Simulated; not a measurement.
# How much light BeSe reflects

BeSe (space group F4̄3m, No. 216), with a = 5.070 Å. The program computed the response with r²SCAN, for independent particles, on a mesh of 10 × 10 × 10 k-points, with Gaussian lines of 0.25 eV full width. The curve follows from the dielectric function.

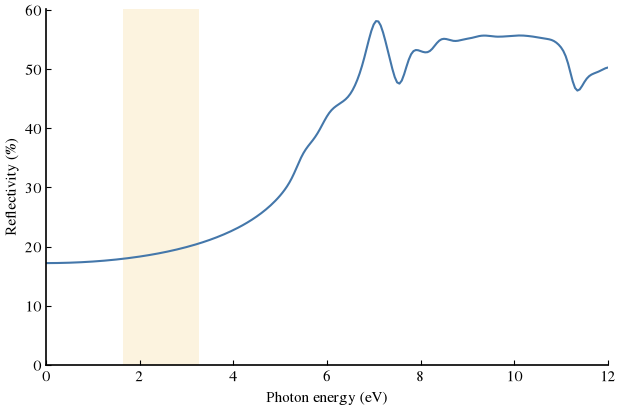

At normal incidence a surface in air reflects 18.3 % of light of 2.0 eV. Visible light is shaded.

Weak waves in the curves can still stem from the k-mesh. Excitons, which would raise the index near the gap, are left out. Local fields are left out too. The smallest gap of all, 3.01 eV on the mesh, is indirect; the weak absorption that sets in there needs phonons and is missing here. Since r²SCAN tends to underestimate gaps, a measured index is probably lower.

Run time: 11 s on 4 threads of Arm Neoverse V1, shared host (SCF and optical response, r2SCAN, BeSe, 2 atoms, k-mesh 8×8×8, cutoff 500 eV, dense mesh 10×10×10).
